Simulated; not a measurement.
Sn₂Ir: single-point calculation

- system: Sn₂Ir (Fm-3m, 3 atoms in the cell)
- method: DFT LDA, scalar-relativistic, plane waves, PAW, no spin polarisation

The structure derives from an entry of the Crystallography Open Database. It belongs to a series of runs on one base structure; here: volume × 1.02, shape and atoms relaxed.

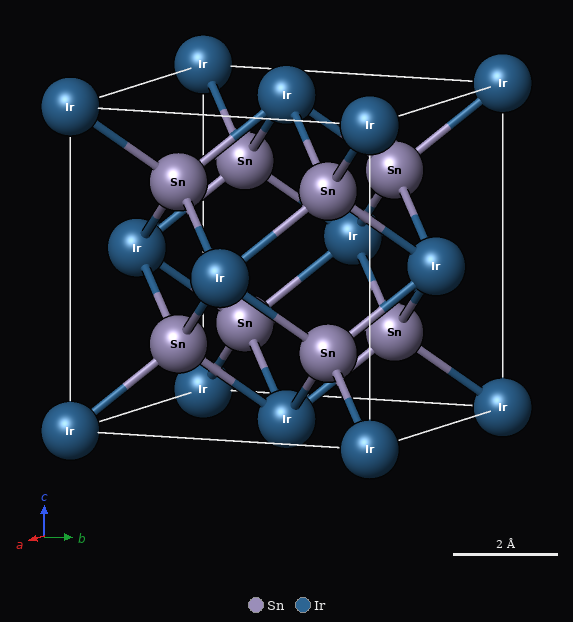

Figure 1. The structure as given in the input (ball-and-stick view of the cell 4 times as large as that of the calculation, set on its symmetry axes, seen slightly off an axis). An atom can appear more than once, as a periodic image.

Input file:
```yaml
crystal:
  lattice:
    - [0.0, 3.1738076619, 3.1738076619]
    - [3.1738076619, 0.0, 3.1738076619]
    - [3.1738076619, 3.1738076619, 0.0]
  atoms:
    - { symbol: Sn, position: [0.25, 0.25, 0.25] }
    - { symbol: Sn, position: [0.75, 0.75, 0.75] }
    - { symbol: Ir, position: [0.0, 0.0, 0.0] }
basis:
  ecutwfc: 420
kpoints:
  mp_grid: { grid: [12, 12, 12] }
hamiltonian:
  xc: lda
scf:
  occupations: { method: fermi_dirac, width: 0.15 }
output:
  forces: true
  stress: true
  eigenvalues: true
  write_density: true
  write_potential: true
  elf: true
  volumetric_format: npy
```

Launch command:
```bash
dft run input.yaml --threads 1 --pin off --max-ram 3072MiB --backend cpu --events-out ev --progress --plain --runs-dir out
```

Log:
```
band count auto-derived: 28 (N_el = 45.0; filled up to band 23; 27 by the electrons, moments and atoms)
Engine: dft, aarch64-unknown-linux-gnu
Pseudopotentials: kind: paw
Pseudopotential: Sn, paw, valence charge 14, recommended cutoff 420 eV (normal), Sn.paw
Pseudopotential: Ir, paw, valence charge 17, recommended cutoff 420 eV (normal), Ir.paw
Functional definition: SPW92
  exchange = slater_x
  correlation = pw_c
Crystal: 3 atoms, lattice volume = 63.940 Å³
Basis set: ecut = 420 eV, 1243 PW (Γ)
Bands: 28, of which v1, the nominal top of the filled ones, is band 23 counted from 1 (22 counted from 0)
Symmetry: 48 space group operations
Space group: Fm-3m (ITA 225), of the structure as read, at distance tolerance 4.0e-5 Å
k-points: 72 of 1728
Non-local potential: Sn, projectors of the file, l = 0: 2, l = 1: 2, l = 2: 2, l = 3: 2
Non-local potential: Ir, projectors of the file, l = 0: 3, l = 1: 2, l = 2: 2, l = 3: 1
PAW form: soft (Blöchl's): semilocal exchange-correlation on the pseudo side does not see the compensation charge
PAW frozen core: Sn, regenerated for the run's functional, and the local potential with it (the file was generated under x = pbe(κ = 0.804, μ = 0.2195149727645171), c = pbe(β = 0.06672455060314922))
PAW frozen core: Ir, regenerated for the run's functional, and the local potential with it (the file was generated under x = pbe(κ = 0.804, μ = 0.2195149727645171), c = pbe(β = 0.06672455060314922))
PAW one-centre angular grid: Sn, 590 points (default); XC on 64 Gauss nodes
PAW one-centre angular grid: Ir, 590 points (default); XC on 64 Gauss nodes
Initial density: superposition of atomic densities (neutral atoms: chi_scale 0, normalization atom), corrected by the library's trained network
Initial wavefunctions: pseudopotential atomic-orbital guess
Functional: x = slater, c = lda
SCF iter   1: F=—  HF=-23423.390175 eV  |F-HF|=—  |Δ(HF+E_count)|=         —  Δρ=8.20e-3  dr2=1.80e-2  ethr=1.77e-3  ⟨swp⟩=5.8  Hψ=8429  notcnv=0
preconditioner: auto → LDOS  [metal: Δε(μ)=0.013 eV  Ē_g=17.388 eV  σ=0.150 eV  W_gap=0.02  n_scr=14 (ndim 8)  ℏωp=28.2 eV  f_vac=0.036  D(μ)=1.32/eV (n_scr^D=8)  β→1.0]
SCF iter   2: F=—  HF=-23423.387525 eV  |F-HF|=—  |Δ(HF+E_count)|=   2.65e-3  Δρ=3.33e-3  dr2=6.12e-3  ethr=4.00e-5  ⟨swp⟩=2.1  Hψ=3981  notcnv=0
SCF iter   3: F=—  HF=-23423.384411 eV  |F-HF|=—  |Δ(HF+E_count)|=   3.11e-3  Δρ=7.82e-4  dr2=3.20e-4  ethr=1.36e-5  ⟨swp⟩=2.0  Hψ=3349  notcnv=0
SCF iter   4: F=—  HF=-23423.384328 eV  |F-HF|=—  |Δ(HF+E_count)|=   8.31e-5  Δρ=1.68e-4  dr2=1.05e-5  ethr=7.12e-7  ⟨swp⟩=2.9  Hψ=3733  notcnv=0
SCF iter   5: F=—  HF=-23423.384326 eV  |F-HF|=—  |Δ(HF+E_count)|=   2.13e-6  Δρ=2.99e-5  dr2=3.91e-7  ethr=2.34e-8  ⟨swp⟩=2.0  Hψ=3369  notcnv=0
SCF iter   6: F=-23423.384326 eV  HF=-23423.384326 eV  |F-HF|=3.00e-9  |Δ(HF+E_count)|=   6.13e-8  Δρ=4.47e-6  dr2=5.45e-9  ethr=2.22e-10  ⟨swp⟩=9.4  Hψ=13393  notcnv=0
SCF 1 converged in 6 iterations: F = -23423.384326 eV  dr2 = 5.45e-9
  greatest PAW one-centre occupation: 1.000 electrons in one spin orbital (limit 2), on the Ir atom at site 2 (counted from 0), in its partial waves of l = 0
SCF converged after 6 iterations
Free energy (F): -23423.384326 eV
Harris-Foulkes:  -23423.384326 eV  (|F-HF|=3.00e-9)
Internal energy: -23423.287588 eV  (E = F + TS)
E sigma→0 (E₀):  -23423.335957 eV
Entropy (-TS):   -0.096738 eV (-32.246 meV/atom)
Fermi energy:    14.375761 eV
--- Per-component energies (eV) ---
  E_band       = -319.081789
  E_kinetic    = 1005.206205
  E_local      = -3285.829278  (includes V_loc(G=0)·N_el)
  E_nonlocal   = 26.367439
  E_hartree    = 1695.805748
  E_xc         = -1024.945636
  E_vxc        = -498.244067  (∫ρ·V_xc dr)
  E_paw        = -16949.208801  (= ΣΔE_a)
  E_vpaw       = -958.191726  (= ΣTr[D̂ρ^β])
  E_aug_tail   = 0.000049  (compensation charges beyond the density's cutoff)
  E_ewald      = -4891.944712
  E_core_change = 1.261399  (= ΣΔE_core)
  E_smearing   = -0.096738  (= −TS)
  E_closure    = 0.000000  (closes the sum)
  Σ components = -23423.384326   (vs F -23423.384326, Δ=0.00e0)
--- Forces (eV/Å), atoms counted from 1 ---
  atom   1  Sn     0.00000000     0.00000000    -0.00000000
  atom   2  Sn     0.00000000     0.00000000     0.00000000
  atom   3  Ir    -0.00000000     0.00000000    -0.00000000
  max |Σ_I F_I| component: 1.85e-17 eV/Å
--- Stress (GPa, compression-positive) ---
       -2.530996       0.000000       0.000000
        0.000000      -2.530996      -0.000000
       -0.000000      -0.000000      -2.530996
  P = ⅓ Tr σ = -2.5310 GPa (-25.310 kbar)
--- Band table (eV; the first three rows and the last of 72) ---
  k-point 0: bands = ["-77.2281", "-34.0860", "-34.0860", "-34.0860", "-7.0484", "-7.0484", "-6.9293", "-6.9293", "-6.9293", "-6.7701", "-6.7701", "-6.7701", "-6.6364", "-6.6364", "2.8093", "9.9940", "9.9940", "9.9940", "11.9691", "12.2629", "12.2629", "17.9605", "17.9605", "17.9605", "18.2755", "18.2755", "18.2755", "18.9917"]
  k-point 1: bands = ["-77.2281", "-34.0861", "-34.0861", "-34.0861", "-7.0415", "-7.0415", "-6.9288", "-6.9265", "-6.9265", "-6.7726", "-6.7726", "-6.7715", "-6.6437", "-6.6437", "2.8952", "9.6087", "10.0384", "10.0384", "12.2291", "12.2291", "12.4007", "16.6020", "17.4155", "17.4155", "18.3485", "18.4515", "18.4515", "19.2811"]
  k-point 2: bands = ["-77.2281", "-34.0864", "-34.0861", "-34.0861", "-7.0213", "-7.0213", "-6.9262", "-6.9183", "-6.9183", "-6.7801", "-6.7801", "-6.7768", "-6.6650", "-6.6650", "3.1500", "8.8846", "10.1613", "10.1613", "12.1513", "12.1513", "13.1902", "15.0818", "16.6450", "16.6450", "17.9126", "18.5009", "18.5009", "19.5510"]
  k-point 71: bands = ["-77.2281", "-34.0869", "-34.0869", "-34.0863", "-6.9543", "-6.9543", "-6.9163", "-6.8940", "-6.8441", "-6.8441", "-6.8128", "-6.7939", "-6.7367", "-6.7367", "6.6064", "6.6064", "8.7059", "9.5306", "11.8822", "11.8822", "11.9096", "12.3816", "13.5788", "17.7023", "17.7023", "19.8295", "20.2745", "21.4487"]
```

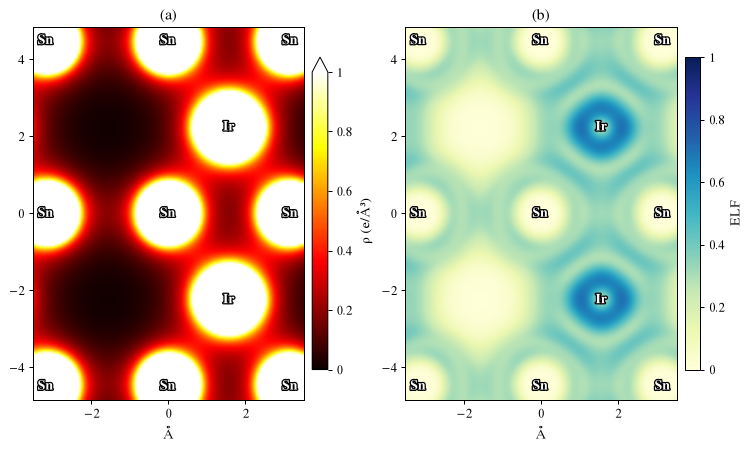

Figure 2. (a) valence electron density; (b) ELF on the (101) plane of the conventional cell. Atoms in the plane: Sn and Ir. Sn–Ir (2.75 Å): the density is about 0.39 e/Å³ at the midpoint; the ELF is about 0.40 at the midpoint, as expected for nearly free electrons, as in a simple metal. Away from the nuclei the density in this plane falls to 0.01 e/Å³ at its lowest. The strong features right at Ir lie inside the PAW spheres (semicore, d or f shells) and say nothing about bonding. In a PAW calculation such maps are meaningful between the atoms, not at the nuclei.

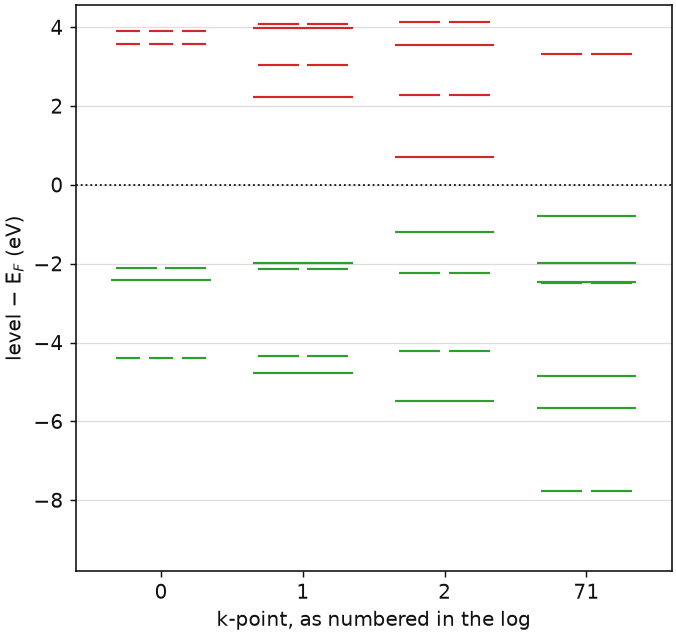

Figure 3. Kohn–Sham levels near the Fermi level (dotted) at the few k-points that the log prints; levels within 0.02 eV of each other stand side by side. The system is metallic on the full mesh.

Key numbers:

```json
{"quantity": "outcome", "value": "converged"}
{"quantity": "space group (tolerance 0.01 Å)", "value": "Fm-3m (225)"}
{"quantity": "electrons treated", "value": "45"}
{"quantity": "free energy", "value": "−23423.3843 eV"}
{"quantity": "Fermi energy", "value": "14.376 eV"}
{"quantity": "gap on the k-point mesh", "value": "none (metallic)"}
{"quantity": "pressure", "value": "−2.53 GPa"}
{"quantity": "largest force (length of the vector)", "value": "under 0.001 eV/Å"}
{"quantity": "hardware", "value": "1 thread of Arm Neoverse V1, 24 GiB of memory available, shared host"}
{"quantity": "wall time", "value": "8.8 s"}
{"quantity": "peak memory", "value": "0.39 GiB"}
```

Remarks:

Results for this metal are sensitive to the k-point mesh. Spin–orbit coupling is left out, which matters for Ir.
